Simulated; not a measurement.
# Band-structure calculation, with input and output: AlClF₂

System: AlClF₂ (P4/mmm, 4 atoms in the cell).
Method: DFT PBE, scalar-relativistic, plane waves, PAW, no spin polarisation.

The structure was made by a generator, so it may or may not be a known phase. Figures and captions count atoms from 1; the log counts them from 0 in places.

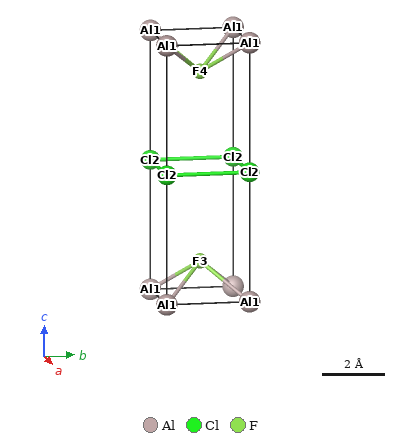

Fig. 1: The structure as given in the input (ball-and-stick view of the cell of the calculation, seen slightly off an axis; atoms are numbered from 1 in the order of the input). An atom can appear more than once, as a periodic image.

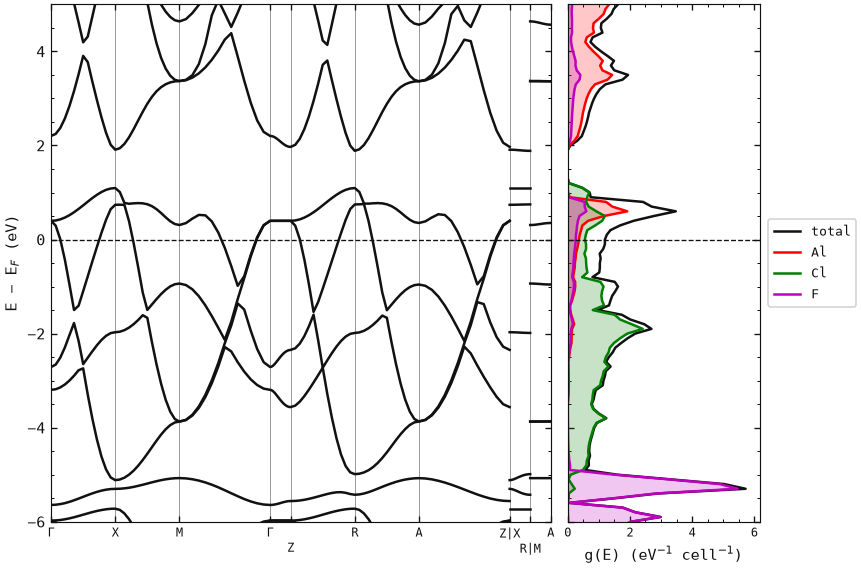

Fig. 2: Band structure along Γ–X–M–Γ–Z–R–A–Z|X–R|M–A and density of states (projected on Löwdin-orthogonalised atomic shells), with energies from the Fermi level. Bands cross the Fermi level: a metal at this level of theory.

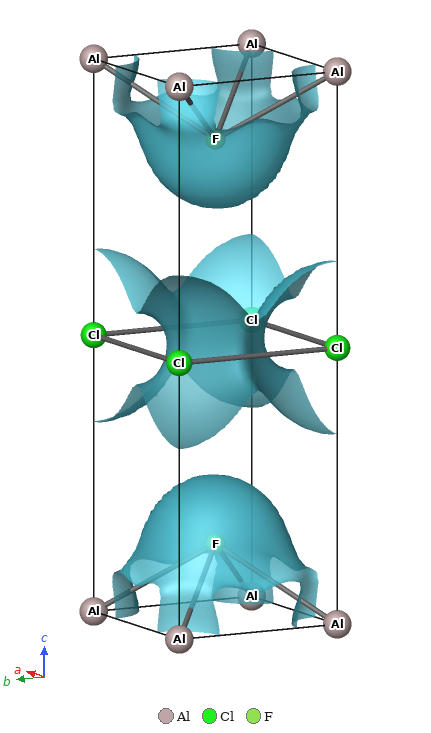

Fig. 3: Isosurface of the valence electron density at 0.15 e/Å³ (cyan), seen at an oblique angle. Sticks mark near contacts. The outline is the cell set on symmetry axes. At this value the density is joined into sheets; it holds about 90 % of the electrons treated as valence. On the grid the lowest density along these lines, outside the cores, is 0.2 e/Å³ (Al–F, 2.27 Å) and 0.23 e/Å³ (Cl–Cl, 2.76 Å). Core electrons are frozen (PAW), so the fields are smoothed inside the atomic spheres.

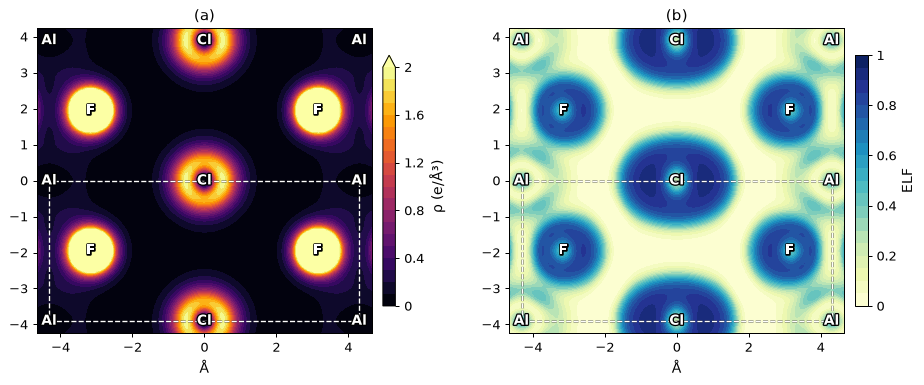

Fig. 4: (a) valence pseudo-density; (b) electron localisation function on the (110) plane of the conventional cell. The section cuts through Al, Cl and F sites. Away from the nuclei the density in this plane falls to 0.01 e/Å³ at its lowest.

These pictures come from the run below.

The input:
```yaml
crystal:
  lattice:
    - [2.7574505862, 0.0, 0.0]
    - [0.0, 2.7574505862, 0.0]
    - [0.0, 0.0, 8.6201995471]
  atoms:
    - { symbol: Al, position: [0.0, 0.0, 0.0] }
    - { symbol: Cl, position: [0.0, 0.0, 0.5] }
    - { symbol: F, position: [0.5, 0.5, 0.1341163957] }
    - { symbol: F, position: [0.5, 0.5, 0.8658836043] }
basis:
  ecutwfc: 420
kpoints:
  mp_grid: { grid: [16, 16, 6] }
  band_path:
    path:
      - [[0.0, 0.0, 0.0], [0.0, 0.5, 0.0], [0.5, 0.5, 0.0], [0.0, 0.0, 0.0], [0.0, 0.0, 0.5], [0.0, 0.5, 0.5], [0.5, 0.5, 0.5], [0.0, 0.0, 0.5]]
      - [[0.0, 0.5, 0.0], [0.0, 0.5, 0.5]]
      - [[0.5, 0.5, 0.0], [0.5, 0.5, 0.5]]
    npoints: 14
hamiltonian:
  xc: pbe
scf:
  occupations: { method: gaussian, width: 0.1 }
  n_extra_bands: 10
output:
  forces: true
  stress: true
  eigenvalues: true
  populations: true
  dos: { projected: true, de: 0.02, nscf_kmesh: { grid: [20, 20, 8] } }
  bader: true
  write_density: true
  write_potential: true
  elf: true
  volumetric_format: npy
```

Run as:
```bash
dft run input.yaml --threads 1 --pin off --max-ram 2560MiB --backend cpu --events-out ev --progress --plain --runs-dir out
```

What the program printed:
```
scf.n_extra_bands = 10 over 12 filled bands (N_el = 24.0): the run solves 22 bands
Engine: dft, aarch64-unknown-linux-gnu
Pseudopotentials: kind: paw
Pseudopotential: Al, paw, valence charge 3, recommended cutoff 420 eV (normal), Al.paw
Pseudopotential: Cl, paw, valence charge 7, recommended cutoff 420 eV (normal), Cl.paw
Pseudopotential: F, paw, valence charge 7, recommended cutoff 420 eV (normal), F.paw
Functional definition: PBE
  parameter kappa = 0.804
  parameter beta = 0.06672455060314922
  exchange = pbe_x(kappa = kappa, mu = beta*pi^2/3)
  correlation = pbe_c(beta = beta)
Crystal: 4 atoms, lattice volume = 65.544 Å³
Basis set: ecut = 420 eV, 1297 PW (Γ), exchange–correlation on 40×40×120 points (8 copies of the dense FFT grid, shifted against one another)
Bands: 22, of which v1, the nominal top of the filled ones, is band 12 counted from 1 (11 counted from 0)
Symmetry: 16 space group operations
Space group: P4/mmm (ITA 123), of the structure as read, at distance tolerance 4.0e-5 Å
k-points: 180 of 1536
Non-local potential: Al, projectors of the file, l = 0: 2, l = 1: 2, l = 2: 1
Non-local potential: Cl, projectors of the file, l = 0: 2, l = 1: 2, l = 2: 2
Non-local potential: F, projectors of the file, l = 0: 2, l = 1: 2, l = 2: 1
PAW form: soft (Blöchl's): semilocal exchange-correlation on the pseudo side does not see the compensation charge
PAW one-centre angular grid: Al, 110 points (default); XC on 64 Gauss nodes
PAW one-centre angular grid: Cl, 110 points (default); XC on 64 Gauss nodes
PAW one-centre angular grid: F, 110 points (default); XC on 64 Gauss nodes
Initial density: superposition of atomic densities (neutral atoms: chi_scale 0, normalization atom), corrected by the library's trained network
Initial wavefunctions: pseudopotential atomic-orbital guess
Functional: x = pbe(κ = 0.804, μ = 0.2195149727645171), c = pbe(β = 0.06672455060314922)
SCF iter   1: F=—  HF=-3233.337569 eV  |F-HF|=—  |Δ(HF+E_count)|=         —  Δρ=9.41e-3  dr2=1.18e-1  ethr=1.77e-3  ⟨swp⟩=5.2  Hψ=20750  notcnv=0  defer=379
preconditioner: auto → LDOS  [metal: Δε(μ)=0.054 eV  Ē_g=14.704 eV  σ=0.100 eV  W_gap=0.29  n_scr=10 (ndim 8)  ℏωp=20.5 eV  f_vac=0.100  D(μ)=1.25/eV (n_scr^D=4)  β→1.0]
SCF iter   2: F=—  HF=-3233.326539 eV  |F-HF|=—  |Δ(HF+E_count)|=   1.10e-2  Δρ=2.12e-3  dr2=6.69e-3  ethr=4.93e-4  ⟨swp⟩=2.0  Hψ=6283  notcnv=0  defer=619
SCF iter   3: F=—  HF=-3233.326277 eV  |F-HF|=—  |Δ(HF+E_count)|=   2.62e-4  Δρ=5.06e-4  dr2=1.53e-4  ethr=2.79e-5  ⟨swp⟩=1.2  Hψ=3444  notcnv=0  defer=619
SCF iter   4: F=—  HF=-3233.326273 eV  |F-HF|=—  |Δ(HF+E_count)|=   4.10e-6  Δρ=1.23e-4  dr2=2.87e-5  ethr=6.36e-7  ⟨swp⟩=2.0  Hψ=4479  notcnv=0  defer=619
SCF iter   5: F=—  HF=-3233.326132 eV  |F-HF|=—  |Δ(HF+E_count)|=   1.41e-4  Δρ=3.32e-5  dr2=2.34e-6  ethr=1.20e-7  ⟨swp⟩=1.2  Hψ=3321  notcnv=0  defer=619
SCF iter   6: F=-3233.326132 eV  HF=-3233.326132 eV  |F-HF|=6.10e-9  |Δ(HF+E_count)|=   1.46e-7  Δρ=4.68e-6  dr2=1.17e-8  ethr=4.17e-10  ⟨swp⟩=12.7  Hψ=30465  notcnv=0
SCF 1 converged in 6 iterations: F = -3233.326132 eV  dr2 = 1.17e-8
  greatest PAW one-centre occupation: 0.937 electrons in one spin orbital (limit 2), on the F atom at site 3 (counted from 0), in its partial waves of l = 0
NSCF: frozen V_eff on 129 k-points
NSCF: frozen V_eff on 330 k-points
SCF converged after 6 iterations
Free energy (F): -3233.326132 eV
Harris-Foulkes:  -3233.326132 eV  (|F-HF|=6.10e-9)
Internal energy: -3233.319205 eV  (E = F + TS)
E sigma→0 (E₀):  -3233.322669 eV
Entropy (-TS):   -0.006927 eV (-1.732 meV/atom)
Fermi energy:    4.211873 eV
--- Per-component energies (eV) ---
  E_band       = -129.656960
  E_kinetic    = 592.712858
  E_local      = -1805.204211  (includes V_loc(G=0)·N_el)
  E_nonlocal   = 184.574304
  E_hartree    = 690.763883
  E_xc         = -304.380753
  E_vxc        = -352.837172  (∫ρ·V_xc dr)
  E_paw        = -1525.572300  (= ΣΔE_a)
  E_vpaw       = -130.438773  (= ΣTr[D̂ρ^β])
  E_aug_tail   = 0.004117  (compensation charges beyond the density's cutoff)
  E_ewald      = -1066.217103
  E_smearing   = -0.006927  (= −TS)
  E_closure    = -0.000000  (closes the sum)
  Σ components = -3233.326132   (vs F -3233.326132, Δ=0.00e0)
--- Forces (eV/Å), atoms counted from 1 ---
  atom   1  Al     0.00000000     0.00000000     0.00000000
  atom   2  Cl     0.00000000    -0.00000000     0.00000000
  atom   3  F      0.00000000     0.00000000     0.00057040
  atom   4  F      0.00000000     0.00000000    -0.00057040
  max |Σ_I F_I| component: 2.29e-20 eV/Å
--- Stress (GPa, compression-positive) ---
       -0.000183       0.000000       0.000000
        0.000000      -0.000183       0.000000
        0.000000       0.000000       0.029838
  P = ⅓ Tr σ = 0.0098 GPa (0.098 kbar)
--- Band table (eV; the first three rows and the last of 180) ---
  k-point 0: bands = ["-21.8688", "-21.0701", "-11.4082", "-5.1376", "-2.3171", "-2.3171", "-1.7637", "-1.7637", "-1.4319", "1.0159", "1.5012", "4.6094", "4.6094", "6.4154", "10.4620", "10.6508", "14.2719", "14.5392", "14.6638", "14.9797", "14.9797", "15.3922"]
  k-point 1: bands = ["-21.8688", "-21.0702", "-11.4081", "-5.1405", "-2.3170", "-2.3170", "-1.7639", "-1.7639", "-1.4121", "0.8928", "1.6236", "4.6095", "4.6095", "6.3547", "10.4621", "10.8408", "13.6868", "14.6624", "14.8502", "14.9795", "14.9795", "15.5260"]
  k-point 2: bands = ["-21.8687", "-21.0702", "-11.4078", "-5.1460", "-2.3170", "-2.3170", "-1.7639", "-1.7639", "-1.3710", "0.7199", "1.7945", "4.6095", "4.6095", "6.2380", "10.4623", "11.3495", "12.8846", "14.6595", "14.9794", "14.9794", "14.9808", "15.7822"]
  k-point 179: bands = ["-21.0986", "-20.4977", "-8.7340", "-4.6686", "-4.6686", "-3.3122", "-3.3122", "-3.0981", "-0.8623", "0.3427", "0.3427", "3.2555", "4.5639", "7.5780", "7.5780", "8.7814", "11.2231", "14.6465", "14.6465", "16.0091", "17.2586", "17.2586"]
--- Löwdin populations: 4 sites ---
  site symbol       q [e]
     0     Al      1.9571
     1     Cl      7.0752
     2      F      7.4194
     3      F      7.4194
  spilling = 0.005372 (of n_electrons = 24.000000)
--- Bader charges: 4 sites ---
  site symbol  charge [e]  shift [e]
     0     Al      2.0040     0.0018
     1     Cl     -0.1034     0.0000
     2      F     -0.9503     0.0009
     3      F     -0.9503     0.0009
  estimated error of the sums over rays = 2.7e-4 e
```

File bader_charges.tsv:
```
# site	symbol	x_ang	y_ang	z_ang	partial_charge_e	electrons	volume_ang3	relative_density_drop	shared_charge_e	partial_wave_shift_e
# quadrature_error_electrons = 2.7e-4
0	Al	0.0000	0.0000	0.0000	2.00398	10.99602	7.39	-	2.00398	0.00182
1	Cl	0.0000	0.0000	4.3101	-0.10336	17.10336	27.55	-	-0.10336	0.00000
2	F	1.3787	1.3787	1.1561	-0.95031	9.95031	15.30	-	-0.95031	0.00091
3	F	1.3787	1.3787	7.4641	-0.95031	9.95031	15.30	-	-0.95031	0.00091
```

File populations.tsv:
```
# site	symbol	l	j	q
# orbitals = lowdin
# n_electrons = 24.000000
# spilling = 0.005372
0	Al	0_3S	-	0.842072
0	Al	1_3P	-	1.115000
1	Cl	0_3S	-	1.991933
1	Cl	1_3P	-	5.083228
2	F	0_2S	-	1.901397
2	F	1_2P	-	5.518019
3	F	0_2S	-	1.901397
3	F	1_2P	-	5.518019
```

Summary:

- outcome: converged
- space group (tolerance 0.01 Å): P4/mmm (123)
- electrons treated: 24
- free energy: −3233.3261 eV
- Fermi energy: 4.212 eV
- gap on the k-point mesh: none (metallic)
- pressure: 0.01 GPa
- largest force (length of the vector): 0.001 eV/Å
- hardware: 1 thread of Arm Neoverse V2, 24 GiB of memory available, shared host
- wall time: 40 s
- peak memory: 0.54 GiB
